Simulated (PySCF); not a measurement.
**From one method to the next for Pb²⁺**

Aim: see what other levels and later steps give for Pb²⁺.

Method: method and basis as typed in the scripts; program: PySCF 2.14.0.

5 further runs of the same task are left out: 3 for a known fault of the program, 2 that didn't finish.

**1. The atom**

Pb²⁺: 1 atom, charge 2, spin multiplicity 1.

**2. The run that the others are compared with**

Contents of input.py:

```python
from pyscf import gto, dft, tdscf

mol = gto.M(
    atom='Pb 0 0 0',
    basis='def2-svpd',
    ecp={'Pb': 'def2-svpd'},
    charge=2,
    spin=0,
    verbose=4,
)
mf = dft.RKS(mol, xc='lda,vwn')
mf.kernel()
td = tdscf.TDA(mf)
td.nstates = 4
td.kernel()
td.analyze(verbose=3)
mf.dip_moment()
print('orbital energies (hartree):', mf.mo_energy[..., max(0, mol.nelec[1]-3):mol.nelec[0]+3].round(4))
```

Run with:

```
> OMP_NUM_THREADS=1 python input.py
```

Its log is not repeated here.

In short: E(SCF) = -191.788710 Eh, 6 cycles, excitations 12.75, 12.75, 12.75, 19.01 eV.

**3. MP2 (RHF)**

Edit 1 changes step after the SCF: tda → mp2; SCF type: RKS → RHF; functional: lda,vwn → none (Hartree–Fock); frozen orbitals: none → 4.

Contents of input.py:

```python
from pyscf import gto, scf, mp

mol = gto.M(
    atom='Pb 0 0 0',
    basis='def2-svpd',
    ecp={'Pb': 'def2-svpd'},
    charge=2,
    spin=0,
    verbose=4,
)
mf = scf.RHF(mol)
mf.kernel()
mp.MP2(mf, frozen=4).kernel()
mf.dip_moment()
print('orbital energies (hartree):', mf.mo_energy[..., max(0, mol.nelec[1]-3):mol.nelec[0]+3].round(4))
```

Run with:

```
> OMP_NUM_THREADS=1 python input.py
```

The log of the run, shortened:

```text
[lines on the frontier levels of each cycle are left out]
PySCF version 2.14.0

[INPUT] verbose = 4
[INPUT] num. atoms = 1
[INPUT] num. electrons = 20
[INPUT] charge = 2
[INPUT] spin (= nelec alpha-beta = 2S) = 0
[INPUT] symmetry False subgroup None
[INPUT] Mole.unit = angstrom
[INPUT] Symbol           X                Y                Z      unit          X                Y                Z       unit  Magmom
[INPUT]  1 Pb     0.000000000000   0.000000000000   0.000000000000 AA    0.000000000000   0.000000000000   0.000000000000 Bohr   0.0

nuclear repulsion = 0
number of shells = 12
number of NR pGTOs = 67
number of NR cGTOs = 32
basis = def2-svpd
ecp = {'Pb': 'def2-svpd'}

******** <class 'pyscf.scf.hf.RHF'> ********
method = RHF
initial guess = minao
damping factor = 0
level_shift factor = 0
DIIS = <class 'pyscf.scf.diis.CDIIS'>
diis_start_cycle = 1
diis_space = 8
diis_damp = 0
SCF conv_tol = 1e-09
SCF conv_tol_grad = None
SCF max_cycles = 50
direct_scf = True
direct_scf_tol = 1e-13
Set gradient conv threshold to 3.16228e-05
Initial guess from minao.
init E= -167.429458408157
cycle= 1 E= -190.977355182207  delta_E= -23.5  |g|= 0.918  |ddm|= 12.7
cycle= 2 E= -191.106300768194  delta_E= -0.129  |g|= 0.164  |ddm|= 2.09
cycle= 3 E= -191.108139790461  delta_E= -0.00184  |g|= 0.00855  |ddm|= 0.215
cycle= 4 E= -191.10815477931  delta_E= -1.5e-05  |g|= 0.000602  |ddm|= 0.0132
cycle= 5 E= -191.108154874573  delta_E= -9.53e-08  |g|= 7.32e-05  |ddm|= 0.00262
cycle= 6 E= -191.108154877387  delta_E= -2.81e-09  |g|= 4.57e-06  |ddm|= 0.000453
cycle= 7 E= -191.108154877398  delta_E= -1.02e-11  |g|= 1.64e-07  |ddm|= 3.3e-05
Extra cycle  E= -191.108154877398  delta_E= 2.84e-14  |g|= 2.41e-08  |ddm|= 1.49e-07
converged SCF energy = -191.108154877398

******** <class 'pyscf.mp.mp2.RMP2'> ********
nocc = 6, nmo = 28
frozen orbitals 4
E(RMP2) = -191.147722617881  E_corr = -0.0395677404836561
E(SCS-RMP2) = -191.150791666508  E_corr = -0.0426367891106238
E_corr(same-spin) = -0.00558980708049638
E_corr(oppo-spin) = -0.0339779334031597

WARN: System has nonzero charge 2; the dipole moment is origin-dependent.
Location of origin: [0. 0. 0.]

Dipole moment(X, Y, Z, Debye): -0.00000,  0.00000, -0.00000
orbital energies (hartree): [-1.6867 -1.6867 -1.1059 -0.4753 -0.4753 -0.4753]
```

Run time: 0.57 s. Hardware: 1 thread of Intel Xeon 6975P-C, shared host.

This run: E(SCF) = -191.108155 Eh, 7 cycles, E(MP2) − E(SCF) = -0.03957 Eh.

**4. Hse06**

Edit 2 changes functional: lda,vwn → hse06.

Edit input.py of step 2 so:

```diff
@@ -10,3 +10,3 @@
 )
-mf = dft.RKS(mol, xc='lda,vwn')
+mf = dft.RKS(mol, xc='hse06')
 mf.kernel()
```

Run with:

```
> OMP_NUM_THREADS=1 python input.py
```

The log of the run, shortened:

```text
[lines on the frontier levels of each cycle are left out]
[... 19 set-up lines left out, the same as in an earlier log ...]
******** <class 'pyscf.dft.rks.RKS'> ********
method = RKS
[... 12 set-up lines left out, the same as in an earlier log ...]
XC library pyscf.dft.libxc version 7.0.0
    S. Lehtola, C. Steigemann, M. J.T. Oliveira, and M. A.L. Marques.,  SoftwareX 7, 1–5 (2018)
XC functionals = hse06
    J. Heyd, G. E. Scuseria, and M. Ernzerhof.,  J. Chem. Phys. 118, 8207 (2003)
    J. Heyd, G. E. Scuseria, and M. Ernzerhof.,  J. Chem. Phys. 124, 219906 (2006)
    A. V. Krukau, O. A. Vydrov, A. F. Izmaylov, and G. E. Scuseria.,  J. Chem. Phys. 125, 224106 (2006)
radial grids:
    Treutler-Ahlrichs [JCP 102, 346 (1995); DOI:10.1063/1.469408] (M4) radial grids
[... 1 set-up line left out, the same as in an earlier log ...]
becke partition: Becke, JCP 88, 2547 (1988); DOI:10.1063/1.454033
pruning grids: <function nwchem_prune>
grids dens level: 3
symmetrized grids: False
atomic radii adjust function: <function treutler_atomic_radii_adjust>
small_rho_cutoff = 0
[... 2 set-up lines left out, the same as in an earlier log ...]
tot grids = 23232
init E= -169.05811695958
cycle= 1 E= -191.819543369487  delta_E= -22.8  |g|= 1.19  |ddm|= 13.1
cycle= 2 E= -192.023140326057  delta_E= -0.204  |g|= 0.523  |ddm|= 3.66
cycle= 3 E= -192.068447008605  delta_E= -0.0453  |g|= 0.0177  |ddm|= 0.947
cycle= 4 E= -192.068518087444  delta_E= -7.11e-05  |g|= 0.00065  |ddm|= 0.0524
cycle= 5 E= -192.068518157119  delta_E= -6.97e-08  |g|= 6.23e-06  |ddm|= 0.000644
cycle= 6 E= -192.068518157125  delta_E= -6.79e-12  |g|= 7.56e-08  |ddm|= 7.77e-06
Extra cycle  E= -192.068518157125  delta_E= -5.68e-14  |g|= 3.14e-08  |ddm|= 3.69e-07
converged SCF energy = -192.068518157125

******** <class 'pyscf.tdscf.rks.TDA'> for <class 'pyscf.dft.rks.RKS'> ********
nstates = 4 singlet
deg_eia_thresh = 1.000e-03
wfnsym = None
conv_tol = 1e-05
eigh lindep = 1e-12
eigh level_shift = 0
eigh max_cycle = 100

Excitation energies (eV)
[12.34066312 12.34066312 12.34066312 18.64142049]

** Singlet excitation energies and oscillator strengths **
Excited State   1:     12.34066 eV    100.47 nm  f=0.8369
Excited State   2:     12.34066 eV    100.47 nm  f=0.8369
Excited State   3:     12.34066 eV    100.47 nm  f=0.8369
Excited State   4:     18.64142 eV     66.51 nm  f=0.0000

WARN: System has nonzero charge 2; the dipole moment is origin-dependent.
Location of origin: [0. 0. 0.]

Dipole moment(X, Y, Z, Debye):  0.00000,  0.00000, -0.00000
orbital energies (hartree): [-1.4578 -1.4578 -1.0264 -0.6115 -0.6115 -0.6115]
```

It took 2 s on 1 thread of Intel Xeon 6975P-C, shared host.

This run: E(SCF) = -192.068518 Eh, 6 cycles, excitations 12.34, 12.34, 12.34, 18.64 eV.

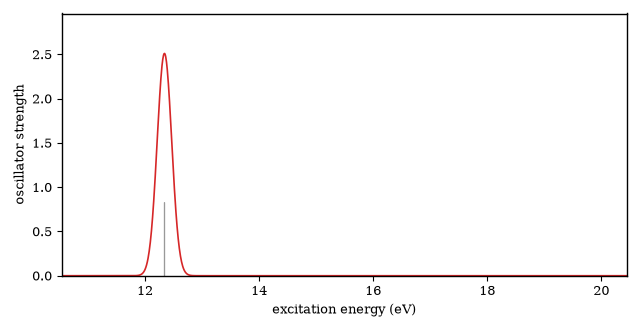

Spectrum from the printed roots. Lines are broadened to a width of 0.30 eV (Gaussian).

**5. M06**

Edit 3 changes functional: lda,vwn → m06.

Edit input.py of step 2 so:

```diff
@@ -10,3 +10,3 @@
 )
-mf = dft.RKS(mol, xc='lda,vwn')
+mf = dft.RKS(mol, xc='m06')
 mf.kernel()
```

Run with:

```
> OMP_NUM_THREADS=1 python input.py
```

The log of the run, shortened:

```text
[lines on the frontier levels of each cycle are left out]
[... 35 set-up lines left out, the same as in an earlier log ...]
XC functionals = m06
    Y. Zhao and D. G. Truhlar.,  Theor. Chem. Acc. 120, 215 (2008)
    Y. Zhao and D. G. Truhlar.,  Theor. Chem. Acc. 120, 215 (2008)
[... 12 set-up lines left out, the same as in an earlier log ...]
init E= -169.155974456407
cycle= 1 E= -191.870492498579  delta_E= -22.7  |g|= 1.12  |ddm|= 13.1
cycle= 2 E= -192.073756591326  delta_E= -0.203  |g|= 0.492  |ddm|=  3.5
cycle= 3 E= -192.114218944295  delta_E= -0.0405  |g|= 0.0129  |ddm|= 0.78
cycle= 4 E= -192.11426664333  delta_E= -4.77e-05  |g|= 0.00099  |ddm|= 0.0275
cycle= 5 E= -192.114266814941  delta_E= -1.72e-07  |g|= 6.75e-05  |ddm|= 0.00135
cycle= 6 E= -192.114266815818  delta_E= -8.77e-10  |g|= 8.67e-07  |ddm|= 0.000123
Extra cycle  E= -192.114266815818  delta_E= 1.14e-13  |g|= 3.01e-07  |ddm|= 6.75e-06
converged SCF energy = -192.114266815818

******** <class 'pyscf.tdscf.rks.TDA'> for <class 'pyscf.dft.rks.RKS'> ********
nstates = 4 singlet
deg_eia_thresh = 1.000e-03
wfnsym = None
conv_tol = 1e-05
eigh lindep = 1e-12
eigh level_shift = 0
eigh max_cycle = 100

Excitation energies (eV)
[12.19902087 12.19902087 12.19902087 18.05734042]

** Singlet excitation energies and oscillator strengths **
Excited State   1:     12.19902 eV    101.63 nm  f=0.7800
Excited State   2:     12.19902 eV    101.63 nm  f=0.7800
Excited State   3:     12.19902 eV    101.63 nm  f=0.7800
Excited State   4:     18.05734 eV     68.66 nm  f=0.0000

WARN: System has nonzero charge 2; the dipole moment is origin-dependent.
Location of origin: [0. 0. 0.]

Dipole moment(X, Y, Z, Debye): -0.00000,  0.00000,  0.00000
orbital energies (hartree): [-1.4753 -1.4753 -1.0435 -0.6015 -0.6015 -0.6015]
```

It took 2.5 s on 1 thread of Intel Xeon 6975P-C, shared host.

Outcome: E(SCF) = -192.114267 Eh, 6 cycles, excitations 12.20, 12.20, 12.20, 18.06 eV.

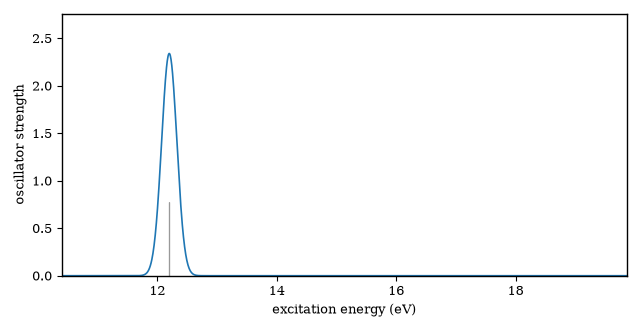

The absorption lines that the run found. Lines are broadened to a width of 0.30 eV (Gaussian).

**6. Comparison**

| run | E(SCF) (hartree) | from base (eV) | cycles | gap (eV) | after the SCF |
| --- | --- | --- | --- | --- | --- |
| base | -191.788710 | 0 | 6 | 10.32 | lowest root found 12.75 eV |
| MP2 (RHF) | -191.108155 | not comparable | 7 | 17.16 | MP2 correlation -1.077 eV, core frozen |
| hse06 | -192.068518 | not comparable | 6 | 11.29 | lowest root found 12.34 eV |
| m06 | -192.114267 | not comparable | 6 | 12.03 | lowest root found 12.20 eV |

Wall time on 1 thread of Intel Xeon 6975P-C, shared host, start-up included: base 0.84 s; MP2 (RHF) 0.57 s; hse06 2 s; m06 2.5 s.

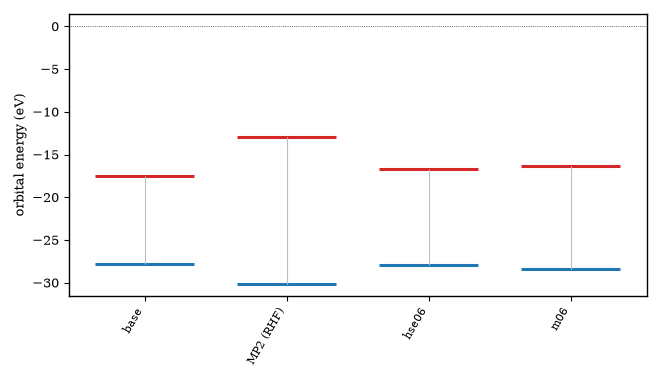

Frontier levels by run: filled blue, empty red.

**Reading.** The gap between the frontier levels is 10.3 eV with lda,vwn (0 % exact exchange) and 12.0 eV with m06 (27 %): exact exchange opens it. A lower total energy from another functional means nothing by itself.
